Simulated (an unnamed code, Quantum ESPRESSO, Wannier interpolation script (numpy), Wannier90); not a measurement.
# Berry curvature and Hall response of FeO, part 3 of 3

Wanted: a Wannier model of FeO with spin–orbit coupling, checked against the run, and its Hall response.

Quantum ESPRESSO and Wannier90; PBEsol, plane waves, spinors with spin–orbit coupling; Wannier interpolation.

So far. Step 2 (SCF on spinors): The run ends ferromagnetic, in the typed pattern.

The database entry behind the starting cell differs from later determinations by our own check (inexact against later determinations), so it need not match the best structure at ambient conditions.

**10. Berry-phase sums**

Level of this step: Wannier interpolation of PBEsol plane-wave DFT on spinors with spin-orbit coupling, PseudoDojo norm-conserving fully relativistic potentials; rigid bands, intrinsic parts; majority spin along the axis (Wannier interpolation script (numpy)).

The Berry curvature peaks sharply where spin–orbit coupling splits states near the Fermi energy, so the sum is repeated on finer meshes, and a temperature smooths the occupation step.

A script takes Wannier90's subspace and gauge as they are, with no iterations of its own, and reads the exact spin matrices. Pairs of states closer than 0.02 eV are damped in the spin and orbital sums (the key broadening serves the optics alone). Meshes are rounded to multiples of the Wannier mesh, and the results are averaged over the point group, which imposes its zeros and equalities. Vectors are given as (σ_yz, σ_zx, σ_xy). The axis is that of the majority spin, which the programs print as a positive magnetization (up less down electrons); the magnetic moment of electrons points against their spin, so papers that count along it give the other sign.

berry.in

```
seed = w
model = wannier90
reduce_mesh = true
fermi_energy = 14.56615
temperature = 300
threads = 4
electrons = 14
moments = 0.000 -0.000 3.454  0.000 -0.000 0.323
meshes = 42 42 42  84 84 84  126 126 126
outer_window = -6.41 35.12
frozen_window = -6.41 15.11
broadening = 0.05
plane = -0.5 -0.5 -0.0  1 0 0  0 1 0
plane_points = 61
node_window = 0.2
node_mesh = 14
```

The run is started by

```sh
$ python berry.py berry.in
```

The log of the run:

```text
Wannier interpolation of Berry-phase quantities

 bands 32, functions 20, k-points 216 (6 6 6), neighbours 8
 states in the outer window: 27 to 31; frozen: 14 to 19
 subspace: Omega_I = 12.4039 A^2 [...]; least singular value of the projections 3.37e-01; [...]; share on the trial orbitals 0.9940
 total spread 15.3809 A^2
   n      centre (A)                     spread (A^2)
   1    0.0000    0.0000    0.0000     2.0005
   2    0.0000    0.0000    0.0000     2.0764
   3    0.0000    0.0000    0.0000     0.4757
   4    0.0000    0.0000    0.0000     0.4988
   5    0.0000    0.0000    0.0000     0.5251
   6    0.0000    0.0000    0.0000     0.6537
[...]
sums are averaged over 16 operations of the point group (8 with time reversal)
 Fermi level of the model for 14 electrons at 300 K: 14.5586 eV (-8 meV from the typed one)
 model ready after 7 s

 anomalous Hall conductivity at the Fermi level (S/cm)
   mesh            T = 0: yz          zx          xy    |  T: yz          zx          xy       seconds   points summed
   42   42   42          0.0         0.0      -179.5  |         0.0         0.0      -181.5      13.6     74088
   84   84   84          0.0         0.0      -237.9  |         0.0         0.0      -222.3       9.5     52704
  126  126  126          0.0         0.0      -180.7  |         0.0         0.0      -215.3      28.3    156816
 mesh 42 42 42: spin Hall z:xy x:yz y:zx     -83.2       7.3      14.5; orbital    -297.2    -279.1    -295.1; Nernst   0.000   0.000   0.589
 mesh 84 84 84: spin Hall z:xy x:yz y:zx     -88.6       7.3      14.9; orbital    -300.6    -270.5    -283.2; Nernst   0.000   0.000  -0.605
 mesh 126 126 126: spin Hall z:xy x:yz y:zx     -86.1       7.1      14.8; orbital    -299.3    -275.5    -287.6; Nernst   0.000   0.000  -0.222
 largest part removed by the averaging on the shifted mesh 42 42 42 (noise of model and mesh): ahc 7, shc 5, ohc 14

 at the Fermi level, T = 300 K: states below 14.000, density of states 1.267 /eV a cell
 anomalous Nernst conductivity yz zx xy (A/(m K)):     0.000     0.000    -0.222
 plasma energies xx yy zz (eV):    4.320    4.320    4.242
 spin moment of the model (muB):    0.000    0.000    3.997
 orbital moment about the atoms (muB):   0.0000   0.0000   0.0768
 spin Hall conductivity ((hbar/e) S/cm); rows current, columns field
   x         0.0        0.0        0.0
             0.0        0.0        7.1
             0.0      -14.8        0.0
   y         0.0        0.0       -7.1
             0.0        0.0        0.0
            14.8        0.0        0.0
   z         0.0      -86.1        0.0
            86.1        0.0        0.0
             0.0        0.0        0.0
 orbital (atom-centred) Hall conductivity ((hbar/e) S/cm); rows current, columns field
   x         0.0        0.0        0.0
             0.0        0.0     -275.5
             0.0      287.6        0.0
   y         0.0        0.0      275.5
             0.0        0.0        0.0
          -287.6        0.0        0.0
   z         0.0     -299.3        0.0
           299.3        0.0        0.0
             0.0        0.0        0.0
[...]
curvature map on 61 x 61 points: largest |Omega| x y z (A^2)      247.6      247.6      197.5

 touching points of neighbouring bands within 0.2 eV: 40 found (5 s; the search isn't exhaustive)
    k (fractional)              lower band  E-EF (eV)  Chern number
   0.0070   0.0070   0.0010       18       0.164 line or unresolved
   0.0471  -0.1521  -0.1050       15      -0.110 line or unresolved
  -0.1521   0.0471  -0.1050       15      -0.110 line or unresolved
  -0.3254  -0.3254  -0.3294       15       0.112 line or unresolved
   0.3254   0.3254   0.3294       15       0.112 line or unresolved
   0.0040  -0.3254   0.0000       15       0.112 line or unresolved
  -0.3254   0.0040   0.0000       15       0.112 line or unresolved
   0.0040   0.0040   0.3294       15       0.112 line or unresolved
  -0.0040  -0.0040  -0.3294       15       0.112 line or unresolved
  -0.4172   0.2518  -0.1654       14      -0.005 line or unresolved
   0.2518  -0.4172  -0.1654       14      -0.005 line or unresolved
  -0.2499   0.4992   0.2493       14      -0.046 line or unresolved
   0.4992  -0.2499   0.2493       14      -0.046 line or unresolved
  -0.4989  -0.2499   0.2512       14      -0.046 line or unresolved
  -0.2499  -0.4989   0.2512       14      -0.046 line or unresolved
   0.2544   0.3907  -0.3550       14       0.032 line or unresolved
   0.3907   0.2544  -0.3550       14       0.032 line or unresolved
  -0.3645   0.2582  -0.1063       14       0.081 line or unresolved
   0.2582  -0.3644  -0.1062       14       0.081 line or unresolved
  -0.2499   0.4923   0.2424       14      -0.046 line or unresolved
   0.4923  -0.2499   0.2424       14      -0.046 line or unresolved
   0.2506   0.4415  -0.3079       14      -0.028 line or unresolved
   0.4415   0.2506  -0.3079       14      -0.028 line or unresolved
  -0.2499  -0.4831   0.2670       14      -0.045 line or unresolved
  -0.4831  -0.2499   0.2670       14      -0.045 line or unresolved
  -0.4864   0.2499  -0.2364       14      -0.045 line or unresolved
   0.2499  -0.4864  -0.2364       14      -0.045 line or unresolved
  -0.4772  -0.2499   0.2728       14      -0.043 line or unresolved
  -0.2499  -0.4772   0.2728       14      -0.043 line or unresolved
   0.2502   0.4542  -0.2956       14      -0.035 line or unresolved
   0.4542   0.2502  -0.2956       14      -0.035 line or unresolved
  -0.4612   0.2501  -0.2111       14      -0.039 line or unresolved
   0.2501  -0.4612  -0.2111       14      -0.039 line or unresolved
   0.2499   0.4987  -0.2514       14      -0.046 line or unresolved
   0.4987   0.2499  -0.2514       14      -0.046 line or unresolved
  -0.2545   0.3895   0.1350       14       0.034 line or unresolved
   0.3895  -0.2545   0.1350       14       0.034 line or unresolved
  -0.4928   0.2499  -0.2429       14      -0.046 line or unresolved
   0.2499  -0.4928  -0.2429       14      -0.046 line or unresolved
  -0.2499  -0.4916   0.2584       14      -0.045 line or unresolved

 done after 66 s
```

It took 66 s on 4 threads of Arm Neoverse V2, shared host; peak memory 0.36 GiB; 3.9 min of CPU time.

The model follows the run's bands within 0.54 eV of the Fermi energy to 6.2 meV r.m.s. and 32 meV at worst, inside the 50 and 400 meV that were set as limits.

On the meshes from coarse to fine the Hall conductivity along the spin axis at 300 K reads -182, -222 and -215 S/cm. The last step changes it by about 3 %.

On the meshes from coarse to fine the spin Hall component z:xy at 300 K reads -83, -89 and -86 (hbar/e) S/cm. The last step changes it by about 3 %, so at the Fermi energy the sum has settled for this model.

T = 300 K, mesh [126, 126, 126]; the frozen window ends at +0.5 eV, and values beyond are untested. The anomalous Hall conductivity, xy by shift of the Fermi energy, zero at the neutral filling:

```csv
shift of the Fermi energy (eV),"anomalous Hall conductivity, xy (S/cm)"
-1.50,-0.9
-1.25,-2.9
-1.00,-4.2
-0.75,8.9
-0.50,-168
-0.25,-174
0.00,-215
0.25,-317
0.50,-550
0.75,-100
1.00,82.8
1.25,85.1
1.50,77.4
```

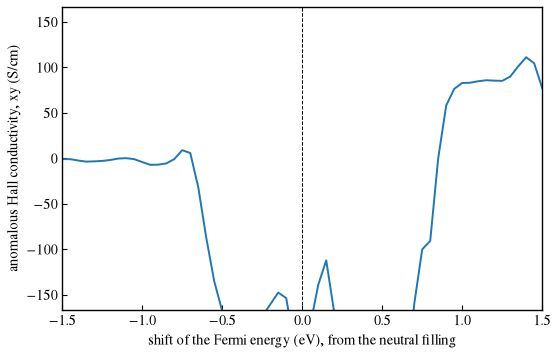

Anomalous Hall conductivity, xy against shift of the Fermi energy. Below 1 eV the curve runs off the scale.

T = 300 K, mesh [126, 126, 126]; the frozen window ends at +0.5 eV, and values beyond are untested. Spin Hall conductivity, z:xy against shift of the Fermi energy, zero at the neutral filling:

```csv
shift of the Fermi energy (eV),"spin Hall conductivity, z:xy ((hbar/e) S/cm)"
-1.4,-18.4
-1.2,-18.3
-1.0,-18.3
-0.8,-18.3
-0.6,-41.3
-0.4,-80.5
-0.2,-72.5
0.0,-86.1
0.2,-113
0.4,-310
0.6,-196
0.8,-63.6
1.0,11.9
1.2,13.5
1.4,1.70
```

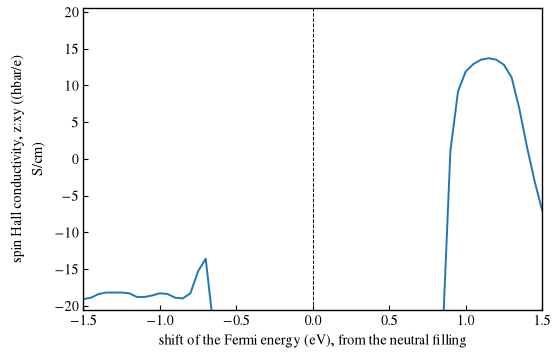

Spin Hall conductivity, z:xy, plotted against shift of the Fermi energy. Below 1 eV the curve runs off the scale.

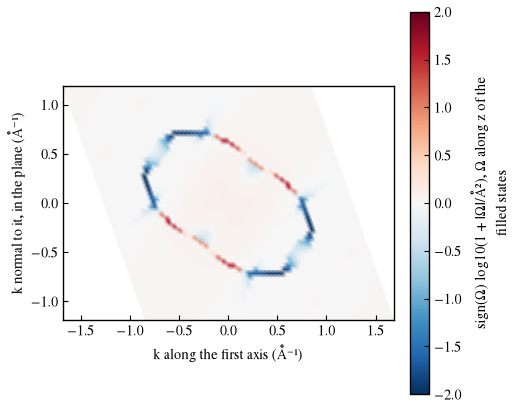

Sign(Ω) log10(1 + |Ω|/Å²), Ω along z of the filled states over k along [1.0, 0.0, 0.0] and k along [0.0, 1.0, 0.0].

Touching points found near the Fermi energy:

```csv
k1,k2,k3,lower band of the model,E - EF (eV),Chern number (0: line or unresolved)
0.007,0.007,0.001,18,0.164,0
0.0471,-0.1521,-0.105,15,-0.11,0
-0.1521,0.0471,-0.105,15,-0.11,0
-0.3254,-0.3254,-0.3294,15,0.112,0
0.3254,0.3254,0.3294,15,0.112,0
0.004,-0.3254,0,15,0.112,0
-0.3254,0.004,0,15,0.112,0
0.004,0.004,0.3294,15,0.112,0
-0.004,-0.004,-0.3294,15,0.112,0
-0.4172,0.2518,-0.1654,14,-0.005,0
0.2518,-0.4172,-0.1654,14,-0.005,0
-0.2499,0.4992,0.2493,14,-0.046,0
0.4992,-0.2499,0.2493,14,-0.046,0
-0.4989,-0.2499,0.2512,14,-0.046,0
-0.2499,-0.4989,0.2512,14,-0.046,0
0.2544,0.3907,-0.355,14,0.032,0
0.3907,0.2544,-0.355,14,0.032,0
-0.3645,0.2582,-0.1063,14,0.081,0
0.2582,-0.3644,-0.1062,14,0.081,0
-0.2499,0.4923,0.2424,14,-0.046,0
0.4923,-0.2499,0.2424,14,-0.046,0
0.2506,0.4415,-0.3079,14,-0.028,0
0.4415,0.2506,-0.3079,14,-0.028,0
-0.2499,-0.4831,0.267,14,-0.045,0
-0.4831,-0.2499,0.267,14,-0.045,0
-0.4864,0.2499,-0.2364,14,-0.045,0
0.2499,-0.4864,-0.2364,14,-0.045,0
-0.4772,-0.2499,0.2728,14,-0.043,0
-0.2499,-0.4772,0.2728,14,-0.043,0
0.2502,0.4542,-0.2956,14,-0.035,0
0.4542,0.2502,-0.2956,14,-0.035,0
-0.4612,0.2501,-0.2111,14,-0.039,0
0.2501,-0.4612,-0.2111,14,-0.039,0
0.2499,0.4987,-0.2514,14,-0.046,0
0.4987,0.2499,-0.2514,14,-0.046,0
-0.2545,0.3895,0.135,14,0.034,0
0.3895,-0.2545,0.135,14,0.034,0
-0.4928,0.2499,-0.2429,14,-0.046,0
0.2499,-0.4928,-0.2429,14,-0.046,0
-0.2499,-0.4916,0.2584,14,-0.045,0
```

Lorentzian half width 0.05 eV; sound only where both levels lie in the frozen window. Interband conductivity against photon energy:

```csv
photon energy (eV),Re xx = Re yy (S/cm),Re zz (S/cm),Re xy (S/cm),Im xy (S/cm)
0.00,2163,2200,-140,0
1.00,384,390,-20,-50
2.00,381,382,-8,-20
3.00,259,258,-16,-8
4.00,1157,1159,-43,-18
5.00,2714,2714,-65,-50
6.00,3821,3825,74,-37
```

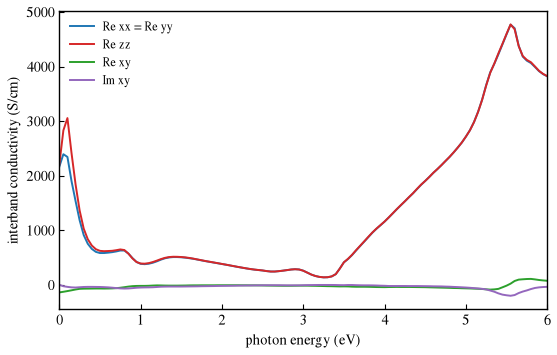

Interband conductivity against photon energy.

**11. Spin Hall conductivity by postw90**

postw90 gives one component by its own formula, as a check of size and sign.

w.win

```
(the same file with)
berry = true
berry_task = shc
shc_method = qiao
berry_kmesh = 30 30 30
shc_alpha = 1
shc_beta = 2
shc_gamma = 3
kubo_adpt_smr = false
kubo_smr_fixed_en_width = 0.1
fermi_energy_min = 13.5662
fermi_energy_max = 15.5662
fermi_energy_step = 0.1
```

The run is started by

```sh
$ OMP_NUM_THREADS=1 mpirun -n 4 postw90.x w > shc.out
```

The log of the run:

```text
[excerpt: banners, tables of k-points and intermediate centres left out]
                                    SYSTEM
                                    ------
                              Lattice Vectors (Ang)
                    a_1     0.000000   2.155400   2.155400
                    a_2     2.155400   0.000000   2.155400
                    a_3     2.155400   2.155400   0.000000
                   Unit Cell Volume:      20.02690  (Ang^3)
                        Reciprocal-Space Vectors (Ang^-1)
                    b_1    -1.457545   1.457545   1.457545
                    b_2     1.457545  -1.457545   1.457545
                    b_3     1.457545   1.457545  -1.457545
 *----------------------------------------------------------------------------*
 |   Site       Fractional Coordinate          Cartesian Coordinate (Ang)     |
 +----------------------------------------------------------------------------+
 | fe   1   0.00000   0.00000   0.00000   |    0.00000   0.00000   0.00000    |
 | o    1   0.50000   0.50000   0.50000   |    2.15540   2.15540   2.15540    |
 *----------------------------------------------------------------------------*
 *-------------------------------- POSTW90 -----------------------------------*
 |  Number of Wannier Functions               :                20             |
 |  Number of electrons per state             :                 1             |
 |  Scissor shift applied to conduction bands :             0.000             |
 |  Number of valence bands                   :       not defined             |
 |  Fermi energy     :      21 steps from   13.566 to   15.566 eV             |
 |  Output verbosity (1=low, 5=high)          :                 1             |
 |  Timing Level (1=low, 5=high)              :                 1             |
[... cut ...]
 +----------------------------------------------------------------------------+
 | Completeness relation is fully satisfied [Eq. (B1), PRB 56, 12847 (1997)]  |
 +----------------------------------------------------------------------------+
 |                  b_k Vectors (Ang^-1) and Weights (Ang^2)                  |
 |                  ----------------------------------------                  |
 |            No.         b_k(x)      b_k(y)      b_k(z)        w_b           |
 |            ---        --------------------------------     --------        |
 +----------------------------------------------------------------------------+
 |                           b_k Directions (Ang^-1)                          |
 |                           -----------------------                          |
 |            No.           x           y           z                         |
 |            ---        --------------------------------                     |
 +----------------------------------------------------------------------------+
 Reading restart information from file w.chk :
 written on   at 23:52:14 ... done
 Reading overlaps from w.mmn in get_AA_R
 Reading spin matrices from w.spn in get_SS_R : Created
 Reading spin matrices from w.spn in get_SHC_R : Created
 Reading overlaps from w.mmn in get_SHC_R
 Properties calculated in module  b e r r y
   * Spin Hall Conductivity
     Qiao's SHC (Phys.Rev.B 98.214402)
     Fermi energy scan
 Calculation started
   k-points       wall      diff
 Interpolation grid: 30 30 30
 Using fixed smearing
       fixed smearing width    0.100 eV
 Output data files related to Spin Hall conductivity:
   * w-shc-fermiscan.dat
 All done: postw90 exiting
```

T = 0 K, mesh [30, 30, 30]; the frozen window ends at +0.5 eV, and values beyond are untested. The spin Hall conductivity, z:xy by shift of the Fermi energy, zero at the Fermi energy typed for the model:

```csv
shift of the Fermi energy (eV),"spin Hall conductivity, z:xy ((hbar/e) S/cm)"
-1.000,-17.8
-0.900,-14.3
-0.800,-20.2
-0.700,10
-0.600,-17.1
-0.500,-26.4
-0.400,-47
-0.300,-59.9
-0.200,-49.8
-0.100,-29.6
0.000,-64.9
0.100,-50.7
0.200,-73.3
0.300,-124
0.400,-205
0.500,-186
0.600,-143
0.700,-93.7
0.800,-36
0.900,-10.4
1.000,-5.2
```

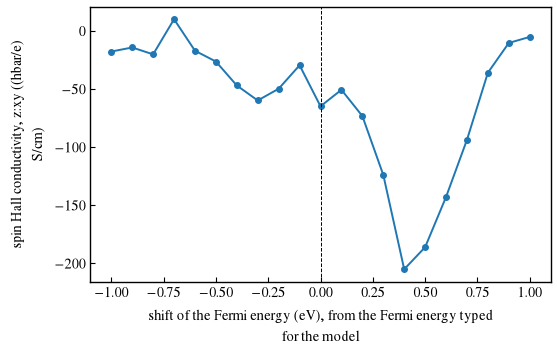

Spin Hall conductivity, z:xy against shift of the Fermi energy.

The scan is centred on the Fermi energy typed for the model. At zero temperature and on this coarse mesh it is a rough check: at zero shift it gives -64.9, and the dense sum at 300 K gave -86.1 for this component. The two also damp close pairs of states differently (0.1 and 0.02 eV), which matters where spin–orbit splittings are that small.

**12. By hand**

The volume an atom is 10.01 Å³, and its cube root, d = 2.16 Å, serves as a length scale. One conductance quantum over that length gives (e²/h)/d = 3.874×10⁻⁵ S / 2.16×10⁻⁸ cm = 1794 S/cm. The computed -215 S/cm is -0.12 of that. For a sample with a resistivity of 50 μΩ cm (σ = 2×10⁴ S/cm, a value assumed for the example) the Hall angle would be -215/20000 = -1.1 %.

**13. What came out**

| Property | Result |
| --- | --- |
| state | ferromagnetic |
| anomalous Hall conductivity at 300 K (yz, zx, xy) | 0, 0, -215 S/cm |
| anomalous Nernst conductivity at 300 K | 0, 0, -0.22 A/(m K), in doubt |
| spin Hall conductivity z:xy (spin:current,field) at 300 K | -86 (hbar/e) S/cm |
| Wannier functions | 20, miss along the path 6.2 meV r.m.s. near the Fermi energy |

At 300 K the intrinsic Hall conductivity along the spin axis is -215 S/cm. The spin Hall conductivity z:xy is -86 (hbar/e) S/cm, a small value. In doubt: the Nernst value (not converged in the mesh). A shift of the Fermi energy by ±0.1 eV moves the largest component between -215 and -139 S/cm. The curvature on the map reaches about 198 Å². In the results only the spin Hall component with the spin along the moments is given; where spin–orbit splittings are small, it also hangs on the damping of close pairs (0.02 eV here). Only the intrinsic part is computed; wherever there are carriers, scattering adds side-jump and skew parts of either sign. The typed magnetic state was kept; it was not shown to be the lowest, and a real sample may order otherwise. Without a Hubbard U, semilocal functionals describe the d shells of such compounds poorly.

[Logs and program files are shortened in this print: banners, set-up blocks, solver, clock and traceback lines can be left out without a mark of their own.]

[Logs are printed without paths, hosts, clocks, repeated set-up lines and the standing remarks that a program may print on its own settings, such as how far it seeks lower states.]

[Hosts, paths, dates, database ids (printed as entryN), source tags and the programs' standing remarks are cut or masked in the printed files.]

[Where a cell is said to come from a database of computed structures, the database is the Materials Project.]

[Lattice constants of own cells that a recipe calls measured were typed without a cited source.]

[This study's Quantum ESPRESSO runs used version 7.5.]
